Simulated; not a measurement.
# Si16O3: geometry relaxation (part 4 of 4)

Continued. System: Si16O3 (slab, 19 atoms in the cell). Method: DFT PBE+D3(BJ), scalar-relativistic, plane waves, PAW, no spin polarisation; cutoff 420 eV, 2×3×1 k-mesh, Gaussian smearing of 0.05 eV. The structure derives from an entry of the Crystallography Open Database. The input holds or restrains some coordinates. It belongs to a series of runs on one base structure; here: 1 O3 a cell, tilted, over a bridge Si-Si site.

Geometry of the input (Å; fractional positions):
```
7.6672  0.0000  0.0000
0.0000  5.4215  0.0000
0.0000  0.0000  25.4334
Si 0.2500  0.0000  0.3145
Si 0.7500  0.0000  0.3145
Si 0.5000  0.2500  0.3145
Si 0.0000  0.2500  0.3145
Si 0.5000  0.5000  0.3899
Si 0.0000  0.5000  0.3899
Si 0.7500  0.7500  0.3899
Si 0.2500  0.7500  0.3899
Si 0.7500  0.0037  0.4658
Si 0.2500  0.0037  0.4658
Si 0.0000  0.2463  0.4658
Si 0.5000  0.2463  0.4658
Si 0.0000  0.5081  0.5371
Si 0.5000  0.5081  0.5371
Si 0.2500  0.7419  0.5371
Si 0.7500  0.7419  0.5371
O  0.2647  0.8513  0.6803
O  0.3802  0.8164  0.6404
O  0.3750  0.6250  0.6142
```

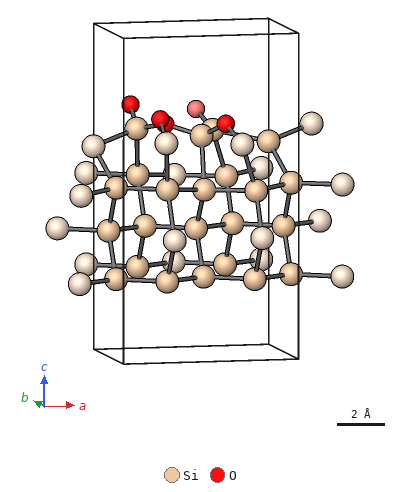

*The geometry at step 37 of the log (ball-and-stick view of the cell of the calculation, with the vacuum cut short, seen slightly off an axis; neighbours outside the cell are drawn fainter).*

**Trajectory as extended XYZ, continued**
```
19
Lattice="7.6672 0.0000 0.0000 0.0000 5.4215 0.0000 0.0000 0.0000 25.4334" Properties=species:S:1:pos:R:3:forces:R:3 step=17 energy=-11867.56712
Si    1.9168    0.0000    8.0000    0.0535   0.5713   0.3845
Si    5.7504    0.0000    8.0000   -0.0532   0.4493   0.2053
Si    3.8336    1.3554    8.0000    0.0440  -0.5215   0.0729
Si    0.0000    1.3554    8.0000   -0.0064  -0.5037   0.0458
Si    3.8336    2.7108    9.9168    0.1177   0.0807  -0.3036
Si    0.0000    2.7108    9.9168   -0.0708   0.0294  -0.1289
Si    5.7504    4.0661    9.9168    0.0725  -0.2853  -0.3766
Si    1.9168    4.0661    9.9168   -0.0228   0.0321   0.1140
Si    5.8635   -0.1162   11.8804   -0.0093  -0.0284   0.0886
Si    2.0210   -0.0255   11.9143   -0.0360  -0.0048  -0.0219
Si    0.0558    1.2955   11.8244    0.0109   0.0480  -0.0404
Si    3.9762    1.2611   11.7675   -0.0345   0.0007   0.0482
Si   -0.3799    2.9936   13.3575   -0.0179   0.0259   0.0437
Si    4.1253    2.9033   13.3957   -0.0370   0.0200   0.1017
Si    1.5750    4.1231   13.8875   -0.0744   0.1941   0.1060
Si    5.6410    4.4794   14.1410   -0.0328  -0.0395   0.0030
O     1.3510    5.2460   15.1481    0.1073  -0.1831  -0.0001
O     2.1916    5.0417   16.2222   -0.0590   0.1115  -0.2428
O     2.7055    2.9713   14.2417    0.0488   0.0026  -0.0989
19
Lattice="7.6672 0.0000 0.0000 0.0000 5.4215 0.0000 0.0000 0.0000 25.4334" Properties=species:S:1:pos:R:3:forces:R:3 step=22 energy=-11867.84852
Si    1.9168    0.0000    8.0000    0.0267   0.6020   0.3539
Si    5.7504    0.0000    8.0000   -0.0024   0.4305   0.2118
Si    3.8336    1.3554    8.0000    0.0111  -0.5789   0.1321
Si    0.0000    1.3554    8.0000   -0.0197  -0.4793   0.0561
Si    3.8336    2.7108    9.9168    0.1742   0.1166  -0.2214
Si    0.0000    2.7108    9.9168   -0.2025   0.0551  -0.1609
Si    5.7504    4.0661    9.9168    0.0936  -0.2204  -0.3098
Si    1.9168    4.0661    9.9168   -0.0808   0.0134   0.1150
Si    5.8055   -0.1385   11.9191    0.0007  -0.0144  -0.0258
Si    1.9403    0.0242   11.8658    0.0075   0.0106  -0.0006
Si   -0.0298    1.3367   11.8493   -0.0089  -0.0087  -0.0070
Si    3.9227    1.2521   11.7757    0.0059  -0.0181  -0.0028
Si   -0.5023    3.0587   13.3678   -0.0431   0.0380   0.0266
Si    4.0110    2.8625   13.4552   -0.0447  -0.0741   0.0243
Si    1.4645    4.1993   13.8134    0.2345   0.1190   0.2859
Si    5.4688    4.4867   14.1983   -0.0535   0.0092   0.0256
O     1.3340    5.2728   15.1044    0.2874   0.0391   0.1183
O     2.6519    5.5574   15.5573   -0.2424  -0.1139  -0.5356
O     2.5267    2.9604   14.1376   -0.1436   0.0742  -0.0851
19
Lattice="7.6672 0.0000 0.0000 0.0000 5.4215 0.0000 0.0000 0.0000 25.4334" Properties=species:S:1:pos:R:3:forces:R:3 step=27 energy=-11868.60916
Si    1.9168    0.0000    8.0000    0.0129   0.7114   0.3844
Si    5.7504    0.0000    8.0000    0.0213   0.4720   0.2075
Si    3.8336    1.3554    8.0000   -0.0091  -0.5529   0.0865
Si    0.0000    1.3554    8.0000   -0.0285  -0.6285   0.0499
Si    3.8336    2.7108    9.9168    0.2934   0.1541  -0.1127
Si    0.0000    2.7108    9.9168   -0.2767   0.0400  -0.1146
Si    5.7504    4.0661    9.9168    0.1154  -0.2032  -0.2995
Si    1.9168    4.0661    9.9168   -0.2282  -0.0730  -0.0013
Si    5.7988   -0.1616   11.9485   -0.0014  -0.0123  -0.0210
Si    1.8921    0.0905   11.7899   -0.0464  -0.0398  -0.0802
Si   -0.0787    1.4114   11.8962    0.0219   0.0135  -0.0030
Si    3.9069    1.2208   11.7473   -0.0305   0.1049  -0.1123
Si   -0.5196    3.2465   13.4171   -0.1355   0.1565   0.0830
Si    3.8581    2.5544   13.6565   -0.2338  -0.6807   0.1817
Si    1.5519    4.3797   13.7964   -0.0197   0.0108  -0.0725
Si    5.2251    4.3833   14.2157    0.1158  -0.0292   0.0821
O     1.6368    5.4942   15.0231   -0.0187   0.0874   0.1420
O     3.1363    5.6185   14.7095    0.3974   0.2572  -0.3238
O     2.3228    2.9266   14.0925    0.0483   0.2129  -0.0774
19
Lattice="7.6672 0.0000 0.0000 0.0000 5.4215 0.0000 0.0000 0.0000 25.4334" Properties=species:S:1:pos:R:3:forces:R:3 step=32 energy=-11870.85388
Si    1.9168    0.0000    8.0000    0.0671   0.6519   0.2523
Si    5.7504    0.0000    8.0000    0.0572   0.5095   0.0333
Si    3.8336    1.3554    8.0000   -0.0777  -0.6388   0.2764
Si    0.0000    1.3554    8.0000   -0.0554  -0.7180   0.2434
Si    3.8336    2.7108    9.9168    0.1733   0.3045  -0.3391
Si    0.0000    2.7108    9.9168   -0.2818   0.0284  -0.1756
Si    5.7504    4.0661    9.9168    0.1133   0.0130  -0.1202
Si    1.9168    4.0661    9.9168   -0.1082  -0.0765  -0.1195
Si    5.7702   -0.1523   11.9704    0.0134   0.0743  -0.0632
Si    1.8937    0.1124   11.7485    0.0400  -0.0654   0.0611
Si   -0.0769    1.4077   11.9064   -0.0330  -0.1267  -0.0255
Si    3.9002    1.2905   11.7411    0.0104  -0.0344   0.0066
Si   -0.4940    3.3290   13.3956    0.0394  -0.3082  -0.2376
Si    3.6919    2.1432   13.9322   -0.0783   0.0518   0.0955
Si    1.5815    4.4321   13.8153   -0.1047  -0.8615  -0.1454
Si    5.1531    4.1339   14.1449   -0.1691   0.5236  -0.3860
O     1.5455    5.5615   14.8711   -1.0054   0.5751   0.6166
O     3.8114    6.1058   14.5968    1.4427  -0.0303   0.2223
O     2.3045    2.9757   14.1960   -0.0429   0.1273  -0.1945
19
Lattice="7.6672 0.0000 0.0000 0.0000 5.4215 0.0000 0.0000 0.0000 25.4334" Properties=species:S:1:pos:R:3:forces:R:3 step=37 energy=-11872.18367
Si    1.9168    0.0000    8.0000    0.0455   0.8179   0.4625
Si    5.7504    0.0000    8.0000    0.0198   0.5805   0.1551
Si    3.8336    1.3554    8.0000   -0.0097  -0.5820   0.1860
Si    0.0000    1.3554    8.0000   -0.0333  -0.7146   0.1127
Si    3.8336    2.7108    9.9168   -0.1409   0.2647  -0.2078
Si    0.0000    2.7108    9.9168   -0.0632  -0.0492  -0.1442
Si    5.7504    4.0661    9.9168    0.0769  -0.4399  -0.3776
Si    1.9168    4.0661    9.9168    0.0090  -0.0559  -0.0231
Si    5.8083   -0.0179   11.7891    0.0371   0.0156  -0.0214
Si    1.9012   -0.1127   11.9613    0.0092   0.0768  -0.0384
Si    0.0159    1.4072   11.9155   -0.1195  -0.0825   0.0318
Si    3.8387    1.2534   11.7418   -0.0537   0.1872  -0.0045
Si   -0.5542    3.1579   13.5030    0.1282   0.1930  -0.0858
Si    3.9162    2.0511   13.9644    0.1943   0.1297  -0.4810
Si    1.5505    4.0565   14.1003    0.0044  -0.0549  -0.0230
Si    4.9984    4.5617   13.8932   -0.0840  -0.5472  -0.3125
O     1.5945    5.3463   14.9781    0.1353  -0.0995   0.0389
O     4.6338    6.0620   14.6201   -0.1381   0.5674   0.4177
O     2.4791    2.6862   14.4277   -0.0175  -0.2068   0.3134
19
Lattice="7.6672 0.0000 0.0000 0.0000 5.4215 0.0000 0.0000 0.0000 25.4334" Properties=species:S:1:pos:R:3:forces:R:3 step=43 energy=-11872.78303
Si    1.9168    0.0000    8.0000    0.0297   0.7131   0.3639
Si    5.7504    0.0000    8.0000   -0.1099   0.6766   0.2104
Si    3.8336    1.3554    8.0000    0.0329  -0.5310   0.0904
Si    0.0000    1.3554    8.0000    0.0024  -0.7041   0.1663
Si    3.8336    2.7108    9.9168   -0.3860   0.0653   0.1302
Si    0.0000    2.7108    9.9168   -0.0322   0.0870  -0.3233
Si    5.7504    4.0661    9.9168    0.3404  -0.4297  -0.4959
Si    1.9168    4.0661    9.9168   -0.1650   0.0280  -0.1664
Si    5.6523    0.0963   11.6898   -0.0636  -0.0035  -0.0088
Si    1.6559   -0.1444   11.9697   -0.0323   0.1121  -0.1747
Si   -0.0911    1.4930   11.9221   -0.0507  -0.0126  -0.0901
Si    3.6487    1.2535   11.8027    0.0628   0.0434   0.0821
Si    0.0589    3.4242   13.4456    0.3823   0.1223  -0.0505
Si    4.3476    1.9161   13.9797    0.0832  -0.1423   0.1000
Si    2.0132    3.6622   14.6800    0.4915   0.1875   0.5475
Si    5.5535    4.4723   13.7914   -0.1439   0.1093   0.0651
O     2.5121    5.0380   15.2073   -0.3693  -0.4266  -0.2400
O     5.2278    6.0023   14.5735   -0.0782   0.0876  -0.0947
O     3.0202    2.3610   14.8638    0.0052   0.0165  -0.1116
19
Lattice="7.6672 0.0000 0.0000 0.0000 5.4215 0.0000 0.0000 0.0000 25.4334" Properties=species:S:1:pos:R:3:forces:R:3 step=48 energy=-11872.99487
Si    1.9168    0.0000    8.0000    0.0290   0.7323   0.3003
Si    5.7504    0.0000    8.0000   -0.1297   0.7084   0.2295
Si    3.8336    1.3554    8.0000    0.0286  -0.5498   0.1223
Si    0.0000    1.3554    8.0000    0.0516  -0.7899   0.2022
Si    3.8336    2.7108    9.9168   -0.2335  -0.0272   0.3783
Si    0.0000    2.7108    9.9168    0.0392   0.2488  -0.5774
Si    5.7504    4.0661    9.9168    0.3606  -0.3403  -0.4774
Si    1.9168    4.0661    9.9168   -0.0917   0.0897  -0.2560
Si    5.8022    0.1034   11.6999    0.0091   0.0014  -0.0192
Si    1.8037   -0.0823   11.9265   -0.0068   0.0073  -0.0094
Si    0.0730    1.5350   11.9105   -0.0307  -0.0144   0.0322
Si    3.8178    1.2976   11.8854   -0.0137  -0.0417  -0.0241
Si    0.5676    3.6010   13.3510    0.0284  -0.0075   0.0109
Si    4.6774    1.9226   14.0462   -0.0748  -0.0286  -0.0224
Si    2.2993    3.5331   14.9443    0.0951  -0.1922   0.1332
Si    5.9164    4.4637   13.7954    0.0115   0.0675   0.0836
O     2.5526    4.8507   15.6914   -0.0910   0.1191   0.0066
O     5.5070    5.9682   14.5909   -0.0304  -0.0332  -0.0467
O     3.3764    2.2869   15.0093    0.0489   0.0504  -0.0663
19
Lattice="7.6672 0.0000 0.0000 0.0000 5.4215 0.0000 0.0000 0.0000 25.4334" Properties=species:S:1:pos:R:3:forces:R:3 step=53 energy=-11873.02170
Si    1.9168    0.0000    8.0000    0.0379   0.7166   0.2846
Si    5.7504    0.0000    8.0000   -0.1200   0.7264   0.2303
Si    3.8336    1.3554    8.0000    0.0219  -0.5469   0.1326
Si    0.0000    1.3554    8.0000    0.0382  -0.8044   0.1990
Si    3.8336    2.7108    9.9168   -0.2566  -0.0482   0.3801
Si    0.0000    2.7108    9.9168    0.0430   0.2129  -0.5273
Si    5.7504    4.0661    9.9168    0.3496  -0.3377  -0.4772
Si    1.9168    4.0661    9.9168   -0.1052   0.0880  -0.2229
Si    5.7842    0.0989   11.7030   -0.0047  -0.0029   0.0034
Si    1.7826   -0.0925   11.9341   -0.0041  -0.0019   0.0004
Si    0.0511    1.5300   11.9152   -0.0057  -0.0033   0.0023
Si    3.7910    1.2865   11.8815   -0.0009  -0.0001  -0.0173
Si    0.5668    3.5844   13.3828   -0.0172  -0.0054   0.0051
Si    4.6347    1.9227   14.0413    0.0152  -0.0001   0.0020
Si    2.1839    3.4267   15.0947    0.0177   0.0050  -0.0169
Si    5.9001    4.4570   13.7985   -0.0002  -0.0046  -0.0005
O     2.2026    4.6753   15.9886   -0.0066  -0.0031   0.0161
O     5.4252    5.9399   14.5872    0.0069  -0.0013  -0.0011
O     3.3736    2.2939   15.0524   -0.0092   0.0109   0.0073
```

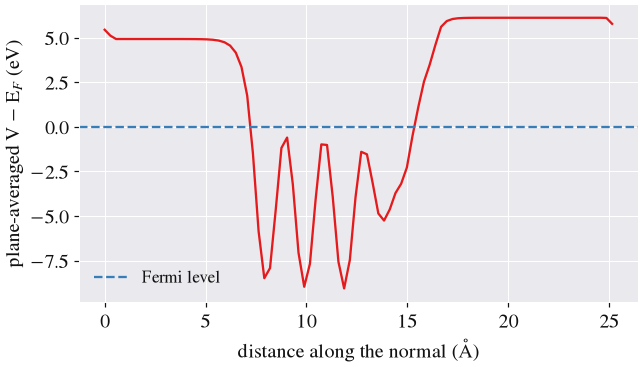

*Plane average of the electrostatic potential energy of an electron across the cell, from the Fermi level.*

The vacuum level lies 6.11 eV above the Fermi level on the upper side and 4.92 eV on the lower.

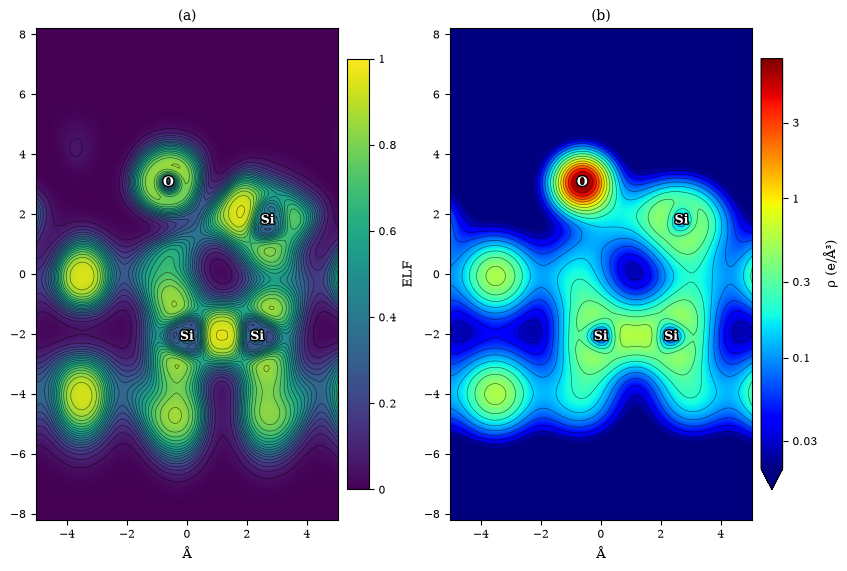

*(a) ELF; (b) valence pseudo-density on the (11̄0) plane of the calculation cell, a cut from vacuum to vacuum.*

The density dies away to nearly zero in the vacuum. In a PAW calculation such maps are meaningful between the atoms, not at the nuclei.

**Summary**

```json
{"quantity": "outcome", "value": "converged under the restraints of the input"}
{"quantity": "electrons treated", "value": "82"}
{"quantity": "free energy", "value": "−11873.0217 eV"}
{"quantity": "work function, top face", "value": "6.11 eV"}
{"quantity": "work function, bottom face", "value": "4.92 eV"}
{"quantity": "Fermi energy", "value": "−1.708 eV"}
{"quantity": "gap on the k-point mesh", "value": "none (metallic)"}
{"quantity": "final volume", "value": "1057.21 Å³"}
{"quantity": "work function (upper face)", "value": "6.11 eV"}
{"quantity": "largest force (length of the vector) at the end, held atoms and coordinates included", "value": "0.830 eV/Å"}
{"quantity": "hardware", "value": "2 threads of AMD EPYC (Zen 3), 176 GiB of memory available, shared host"}
{"quantity": "wall time", "value": "15 min (CPU time 29 min)"}
{"quantity": "peak memory", "value": "1.2 GiB"}
```

**Notes**

Notes on the run: the exchange-correlation potential is rough where the density is thin.
